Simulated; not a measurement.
# AlCl3H5NSi: a spread of methods and bases

Aim: run AlCl3H5NSi under a spread of inputs, and see what each costs and gives.

Method: the settings change from run to run; program: unnamed code, Gaussian basis.

## 1. The geometry

The geometry comes from an earlier relaxation with PBE0-D4 in a triple-zeta def2 set; it is a stationary point, not always the lowest conformer.

SMILES `[SiH3][NH2+][Al-]([Cl])([Cl])[Cl]`, 11 atoms, charge 0, spin multiplicity 1.

Atoms are counted from 1 here; the program's logs count them from 0.

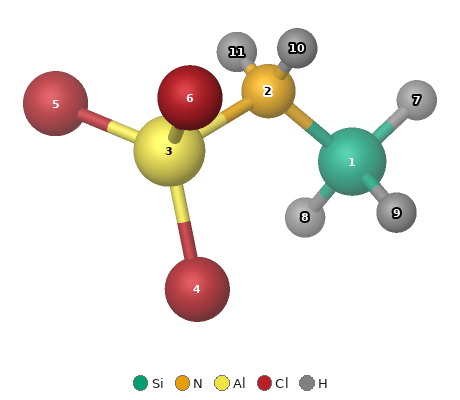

The structure; silicon teal, nitrogen amber, aluminium yellow, chlorine red, hydrogen grey; atoms are numbered from 1 in the order of the file.

## 2. wPBEh/pcseg-2

in.yaml reads:

```yaml
crystal:
  periodic: [false, false, false]
  atoms:
    - {symbol: Si, position_ang: [-0.144444, -1.462866, 0.727619]}
    - {symbol: N, position_ang: [0.722875, -0.028088, 0.048018]}
    - {symbol: Al, position_ang: [-0.371869, 1.444418, -0.745809]}
    - {symbol: Cl, position_ang: [-2.362140, 0.762116, -0.525518]}
    - {symbol: Cl, position_ang: [0.365928, 1.476172, -2.727062]}
    - {symbol: Cl, position_ang: [0.176015, 3.069077, 0.491537]}
    - {symbol: H, position_ang: [0.900794, -2.378623, 1.248720]}
    - {symbol: H, position_ang: [-0.878790, -2.087615, -0.386852]}
    - {symbol: H, position_ang: [-0.999627, -0.968872, 1.821367]}
    - {symbol: H, position_ang: [1.292416, 0.424845, 0.761775]}
    - {symbol: H, position_ang: [1.364243, -0.307463, -0.693295]}
basis:
  gaussian: {orbitals: pcseg-2}
hamiltonian: {xc: {name: wPBEh}}
output: {forces: true}
```

Command:

```bash
dft run in.yaml --threads 4 --pin off --events-out ev --progress --plain --max-ram 11315MiB
```

Log:

```text
Functional definition: wPBEh
  name "wPBEh"
  cite "Heyd, Scuseria & Ernzerhof, J. Chem. Phys. 118, 8207 (2003) doi:10.1063/1.1564060"
  cite "Krukau, Vydrov, Izmaylov & Scuseria, J. Chem. Phys. 125, 224106 (2006) doi:10.1063/1.2404663"
  cite "Heyd & Scuseria, J. Chem. Phys. 120, 7274 (2004) doi:10.1063/1.1668634"
  cite "Ernzerhof & Perdew, J. Chem. Phys. 109, 3313 (1998) doi:10.1063/1.476928"
  cite "Perdew, Burke & Ernzerhof, Phys. Rev. Lett. 77, 3865 (1996) doi:10.1103/PhysRevLett.77.3865"
  parent pbe
  parameter a = 0.25
  parameter omega = 0.11/bohr
  exchange = wpbe_x - a*pbe_x_sr(omega) + a*exact_x_sr(omega)
  correlation = pbe_c
1800 factors; their error is unknown
110 factors; integrals over basis functions are off by at most 5.2e-7 eV
mean field evaluation 1: about -53600.3367 eV, gradient 5.7e1 eV
mean field evaluation 2: about -53594.2520 eV, gradient 7.5e1 eV
mean field evaluation 4: about -53606.4341 eV, gradient 3.3e0 eV
mean field evaluation 8: about -53606.4640 eV, gradient 2.7e-2 eV
mean field evaluation 16: about -53606.7324 eV, gradient 1.1e-4 eV
mean field -53606.73235810 eV, -1970.0110782120 hartree, gradient 4.4e-5 eV, S^2 0.000000; 0 other end points of the search recorded, 0 dependent functions left out
the calculation of the forces begins
reference -53606.73241673 eV, -1970.0110803665 hartree; 45, 45 occupied and 225, 225 virtual orbitals, 1800 factors
Total energy: -53606.73241673 eV, -1970.0110803665 hartree
Atom 0 at    -0.144444    -1.462866     0.727619 Å, force     0.003995    -0.107930     0.054884 eV/Å
Atom 1 at     0.722875    -0.028088     0.048018 Å, force     0.064212     0.044907    -0.019605 eV/Å
Atom 2 at    -0.371869     1.444418    -0.745809 Å, force    -0.030931     0.045281    -0.024291 eV/Å
Atom 3 at    -2.362140     0.762116    -0.525518 Å, force     0.031484     0.038594    -0.017684 eV/Å
Atom 4 at     0.365928     1.476172    -2.727062 Å, force    -0.018977     0.007012     0.042706 eV/Å
Atom 5 at     0.176015     3.069077     0.491537 Å, force    -0.014567    -0.030222    -0.032673 eV/Å
Atom 6 at     0.900794    -2.378623     1.248720 Å, force    -0.023545     0.019844    -0.011247 eV/Å
Atom 7 at    -0.878790    -2.087615    -0.386852 Å, force     0.012692     0.015107     0.019172 eV/Å
Atom 8 at    -0.999627    -0.968872     1.821367 Å, force     0.014909    -0.005675    -0.022397 eV/Å
Atom 9 at     1.292416     0.424845     0.761775 Å, force    -0.017256    -0.036279    -0.040152 eV/Å
Atom 10 at     1.364243    -0.307463    -0.693295 Å, force    -0.022017     0.009361     0.051288 eV/Å
Dipole moment:     0.632773    -1.040782     0.553628 e Å
```

It took 8.5 s on 4 threads of Intel Xeon Platinum 8259CL at 2.50GHz, shared host; peak memory 1.2 GiB.

Largest force 0.121 eV/Å, dipole 6.43 D.

## 3. B3LYP/def2-SVP

Options: multiplicity 3, restricted open-shell orbitals.

Edit in.yaml of step 2 so:

```diff
@@ -15,4 +15,4 @@
 basis:
-  gaussian: {orbitals: pcseg-2}
-hamiltonian: {xc: {name: wPBEh}}
-output: {forces: true}
+  gaussian: {orbitals: def2-SVP}
+magnetization: {spin_polarized: false, initial_magnetization: 2}
+hamiltonian: {xc: {name: B3LYP}}
```

Same command.

Log:

```text
Functional definition: B3LYP
  name "B3LYP"
  cite "Stephens, Devlin, Chabalowski & Frisch, J. Phys. Chem. 98, 11623 (1994) doi:10.1021/j100096a001"
  cite "Becke, Phys. Rev. A 38, 3098 (1988) doi:10.1103/PhysRevA.38.3098"
  cite "Lee, Yang & Parr, Phys. Rev. B 37, 785 (1988) doi:10.1103/PhysRevB.37.785"
  cite "Vosko, Wilk & Nusair, Can. J. Phys. 58, 1200 (1980) doi:10.1139/p80-159"
  parameter a0 = 0.2
  parameter ax = 0.72
  parameter ac = 0.81
  exchange = (1 - a0 - ax)*slater_x + ax*b88_x + a0*exact_x
  correlation = (1 - ac)*vwn_rpa_c + ac*lyp_c
1203 factors; integrals over basis functions are off by at most 1.1e-3 eV
mean field evaluation 1: about -53592.9676 eV, gradient 5.2e1 eV
mean field evaluation 2: about -53593.0766 eV, gradient 5.2e1 eV
mean field evaluation 4: about -53597.3407 eV, gradient 2.2e1 eV
mean field evaluation 8: about -53598.6774 eV, gradient 9.1e0 eV
mean field evaluation 16: about -53599.2229 eV, gradient 1.5e0 eV
mean field evaluation 32: about -53426.4031 eV, gradient 3.2e2 eV
mean field evaluation 64: about -53599.1705 eV, gradient 4.0e0 eV
mean field evaluation 96: about -53599.0551 eV, gradient 4.7e-1 eV
mean field evaluation 128: about -53591.9115 eV, gradient 4.9e1 eV
mean field evaluation 160: about -53599.2302 eV, gradient 1.8e0 eV
mean field -53599.25489749 eV, -1969.7362866030 hartree, gradient 8.8e-6 eV, S^2 2.000000; 12 other end points of the search recorded, 0 dependent functions left out
reference -53599.25520781 eV, -1969.7362980070 hartree; 46, 44 occupied and 83, 85 virtual orbitals, 1203 factors
Total energy: -53599.25520781 eV, -1969.7362980070 hartree
```

It took 28 s on 4 threads of Intel Xeon Platinum 8259CL at 2.50GHz, shared host; peak memory 0.68 GiB.

## 4. RPBE/pcseg-2

Set apart from the defaults: D4 dispersion, high accuracy.

Edit in.yaml of step 3 so:

```diff
@@ -15,4 +15,5 @@
 basis:
-  gaussian: {orbitals: def2-SVP}
-magnetization: {spin_polarized: false, initial_magnetization: 2}
-hamiltonian: {xc: {name: B3LYP}}
+  gaussian: {orbitals: pcseg-2}
+hamiltonian: {xc: {name: RPBE}, dispersion: d4}
+accuracy: high
+output: {forces: true}
```

Same command.

Log:

```text
Functional definition: RPBE
  name "RPBE"
  cite "Hammer, Hansen & Nørskov, Phys. Rev. B 59, 7413 (1999) doi:10.1103/PhysRevB.59.7413"
  cite "Perdew, Burke & Ernzerhof, Phys. Rev. Lett. 77, 3865 (1996) doi:10.1103/PhysRevLett.77.3865"
  parameter kappa = 0.804
  parameter beta = 0.06672455060314922
  exchange = rpbe_x(kappa = kappa, mu = beta*pi^2/3)
  correlation = pbe_c(beta = beta)
4833 factors; integrals over basis functions are off by at most 2.2e-8 eV
mean field evaluation 1: about -53610.6804 eV, gradient 6.7e1 eV
mean field evaluation 2: about -53592.8812 eV, gradient 1.1e2 eV
mean field evaluation 4: about -53619.3434 eV, gradient 7.0e0 eV
mean field evaluation 8: about -53619.4313 eV, gradient 7.1e-1 eV
mean field evaluation 16: about -53619.4324 eV, gradient 3.9e-4 eV
mean field -53619.43241711 eV, -1970.4777967721 hartree, gradient 2.5e-8 eV, S^2 0.000000; 0 other end points of the search recorded, 0 dependent functions left out
the calculation of the forces begins
reference -53619.43242221 eV, -1970.4777969595 hartree; 45, 45 occupied and 225, 225 virtual orbitals, 4833 factors
Total energy: -53620.58044829 eV, -1970.5199861397 hartree
Atom 0 at    -0.144444    -1.462866     0.727619 Å, force    -0.132864    -0.238870     0.114039 eV/Å
Atom 1 at     0.722875    -0.028088     0.048018 Å, force    -0.056816     0.134184    -0.070567 eV/Å
Atom 2 at    -0.371869     1.444418    -0.745809 Å, force    -0.088842     0.091908    -0.050798 eV/Å
Atom 3 at    -2.362140     0.762116    -0.525518 Å, force    -0.208348    -0.071157     0.022659 eV/Å
Atom 4 at     0.365928     1.476172    -2.727062 Å, force     0.086648    -0.006855    -0.213724 eV/Å
Atom 5 at     0.176015     3.069077     0.491537 Å, force     0.065537     0.169281     0.142760 eV/Å
Atom 6 at     0.900794    -2.378623     1.248720 Å, force     0.117141    -0.109961     0.062224 eV/Å
Atom 7 at    -0.878790    -2.087615    -0.386852 Å, force    -0.078494    -0.062183    -0.123421 eV/Å
Atom 8 at    -0.999627    -0.968872     1.821367 Å, force    -0.091607     0.059257     0.115539 eV/Å
Atom 9 at     1.292416     0.424845     0.761775 Å, force     0.184201     0.116853     0.198323 eV/Å
Atom 10 at     1.364243    -0.307463    -0.693295 Å, force     0.203444    -0.082457    -0.197035 eV/Å
Dipole moment:     0.615025    -1.004590     0.534552 e Å
```

Wall time 23 s (4 threads of Intel Xeon Platinum 8259CL at 2.50GHz, shared host); peak memory 1.9 GiB.

Largest force 0.296 eV/Å, dipole 6.21 D.

## 5. RPBE/def2-TZVPD

Edit in.yaml of step 4 so:

```diff
@@ -15,5 +15,3 @@
 basis:
-  gaussian: {orbitals: pcseg-2}
-hamiltonian: {xc: {name: RPBE}, dispersion: d4}
-accuracy: high
-output: {forces: true}
+  gaussian: {orbitals: def2-TZVPD}
+hamiltonian: {xc: {name: RPBE}}
```

Launched as before.

Log:

```text
Functional definition: RPBE
  name "RPBE"
  cite "Hammer, Hansen & Nørskov, Phys. Rev. B 59, 7413 (1999) doi:10.1103/PhysRevB.59.7413"
  cite "Perdew, Burke & Ernzerhof, Phys. Rev. Lett. 77, 3865 (1996) doi:10.1103/PhysRevLett.77.3865"
  parameter kappa = 0.804
  parameter beta = 0.06672455060314922
  exchange = rpbe_x(kappa = kappa, mu = beta*pi^2/3)
  correlation = pbe_c(beta = beta)
1813 factors; their error is unknown
mean field evaluation 1: about -53610.3595 eV, gradient 6.6e1 eV
mean field evaluation 2: about -53593.6593 eV, gradient 1.0e2 eV
mean field evaluation 4: about -53618.4014 eV, gradient 7.5e0 eV
mean field evaluation 8: about -53618.4953 eV, gradient 2.9e-1 eV
mean field evaluation 16: about -53618.4954 eV, gradient 2.6e-5 eV
mean field -53618.49542155 eV, -1970.4433628203 hartree, gradient 2.6e-5 eV, S^2 0.000000; 0 other end points of the search recorded, 0 dependent functions left out
reference -53618.49549629 eV, -1970.4433655670 hartree; 45, 45 occupied and 261, 261 virtual orbitals, 1813 factors
Total energy: -53618.49549629 eV, -1970.4433655670 hartree
```

Wall time 3.9 s (4 threads of Intel Xeon Platinum 8259CL at 2.50GHz, shared host); peak memory 0.65 GiB.

## 6. RPBE/6-31G

Options: atoms shaken by 0.03 Å, high accuracy.

in.yaml reads:

```yaml
crystal:
  periodic: [false, false, false]
  atoms:
    - {symbol: Si, position_ang: [-0.160973, -1.424867, 0.700018]}
    - {symbol: N, position_ang: [0.678276, -0.031609, 0.052796]}
    - {symbol: Al, position_ang: [-0.370898, 1.433123, -0.687608]}
    - {symbol: Cl, position_ang: [-2.317167, 0.786119, -0.585212]}
    - {symbol: Cl, position_ang: [0.369929, 1.460623, -2.707882]}
    - {symbol: Cl, position_ang: [0.193552, 3.097472, 0.521167]}
    - {symbol: H, position_ang: [0.919202, -2.385895, 1.266105]}
    - {symbol: H, position_ang: [-0.868362, -2.085411, -0.355118]}
    - {symbol: H, position_ang: [-0.998359, -0.973569, 1.835022]}
    - {symbol: H, position_ang: [1.295329, 0.374383, 0.751003]}
    - {symbol: H, position_ang: [1.341113, -0.276831, -0.702616]}
basis:
  gaussian: {orbitals: 6-31G}
hamiltonian: {xc: {name: RPBE}}
accuracy: high
output: {forces: true}
```

Same command.

Log:

```text
Functional definition: RPBE
  name "RPBE"
  cite "Hammer, Hansen & Nørskov, Phys. Rev. B 59, 7413 (1999) doi:10.1103/PhysRevB.59.7413"
  cite "Perdew, Burke & Ernzerhof, Phys. Rev. Lett. 77, 3865 (1996) doi:10.1103/PhysRevLett.77.3865"
  parameter kappa = 0.804
  parameter beta = 0.06672455060314922
  exchange = rpbe_x(kappa = kappa, mu = beta*pi^2/3)
  correlation = pbe_c(beta = beta)
2091 factors; integrals over basis functions are off by at most 4.2e-9 eV
mean field evaluation 1: about -53603.0886 eV, gradient 5.5e1 eV
mean field evaluation 2: about -53593.5827 eV, gradient 8.3e1 eV
mean field evaluation 4: about -53609.7270 eV, gradient 3.3e0 eV
mean field evaluation 8: about -53609.7537 eV, gradient 1.2e-1 eV
mean field evaluation 16: about -53609.7538 eV, gradient 6.3e-6 eV
mean field -53609.75375868 eV, -1970.1221126353 hartree, gradient 6.4e-9 eV, S^2 0.000000; 0 other end points of the search recorded, 0 dependent functions left out
the calculation of the forces begins
reference -53609.75376322 eV, -1970.1221128022 hartree; 45, 45 occupied and 39, 39 virtual orbitals, 2091 factors
Total energy: -53609.75376322 eV, -1970.1221128022 hartree
Atom 0 at    -0.160973    -1.424867     0.700018 Å, force    -0.240745    -2.762303     2.307731 eV/Å
Atom 1 at     0.678276    -0.031609     0.052796 Å, force     2.199554     1.421570    -1.123993 eV/Å
Atom 2 at    -0.370898     1.433123    -0.687608 Å, force     1.312452     0.623937    -0.433739 eV/Å
Atom 3 at    -2.317167     0.786119    -0.585212 Å, force    -3.046727    -0.817109     0.214819 eV/Å
Atom 4 at     0.369929     1.460623    -2.707882 Å, force     0.549142     0.077483    -1.246482 eV/Å
Atom 5 at     0.193552     3.097472     0.521167 Å, force     0.391550     1.139859     0.873544 eV/Å
Atom 6 at     0.919202    -2.385895     1.266105 Å, force    -0.318853     0.365075    -0.239500 eV/Å
Atom 7 at    -0.868362    -2.085411    -0.355118 Å, force    -0.706933    -0.561936    -1.031627 eV/Å
Atom 8 at    -0.998359    -0.973569     1.835022 Å, force    -0.249046     0.170625     0.218246 eV/Å
Atom 9 at     1.295329     0.374383     0.751003 Å, force     0.289105     0.512001     0.753438 eV/Å
Atom 10 at     1.341113    -0.276831    -0.702616 Å, force    -0.179498    -0.169200    -0.292436 eV/Å
Dipole moment:     0.655482    -1.171676     0.659353 e Å
```

Wall time 6.5 s (4 threads of Intel Xeon Platinum 8259CL at 2.50GHz, shared host).

Largest force 3.607 eV/Å, dipole 7.18 D.

(Part 1 of 2 ends here.)
